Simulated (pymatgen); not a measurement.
# TiRuSi seen with X-rays and with neutrons

TiRuSi (space group Pnma, No. 62); a = 6.099 Å, b = 3.954 Å and c = 7.268 Å (computed by DFT). The two patterns below are simulations from the same structure, for Co Kα radiation (1.7903 Å) and neutrons of 1.494 Å (without magnetic scattering). The axis Q = 4π sin θ/λ doesn’t depend on the wavelength, so lines of the same planes stand at the same place.

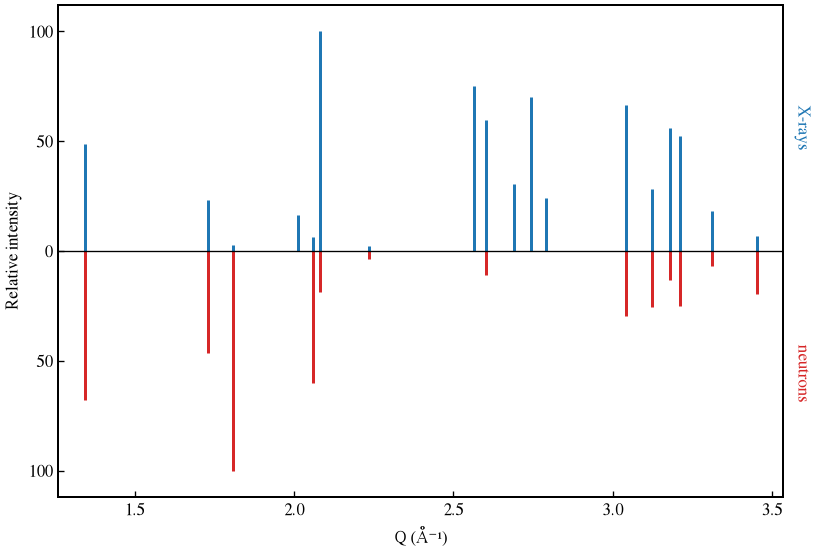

In the range that both cover, (111) (d = 3.018 Å) is the strongest line with X-rays and (011) (d = 3.473 Å) with neutrons. (011) goes from 3 % with X-rays to 100 % with neutrons. (111) goes from 100 % with X-rays to 19 % with neutrons. X-rays scatter from electrons, so Ru with 44 of them outweighs Si with 14, and the atoms' scattering falls off towards high Q. Neutrons scatter from nuclei, without such a fall-off, and with scattering lengths that have nothing to do with the number of electrons: 7.0 fm for Ru, −3.4 fm for Ti and 4.1 fm for Si. The negative sign of Ti means a phase opposite to that of the other nuclei. The X-ray pattern was computed with B factors of 0.8 to 1.2 Å², the neutron pattern with B factors of 0.8 to 1.4 Å². Both patterns are scaled to their strongest line in the range shown; lines under about 2 % are missing. The structure is taken as given: this run doesn't tell whether it is the form that the compound takes at room conditions.

Measured cost of the runs behind these results (pymatgen, TiSiRu), all on 1 thread of Arm Neoverse V1, shared host:

| run | wall time |
| --- | --- |
| X-ray powder pattern | 1.8 s |
| neutron powder pattern | 1.6 s |
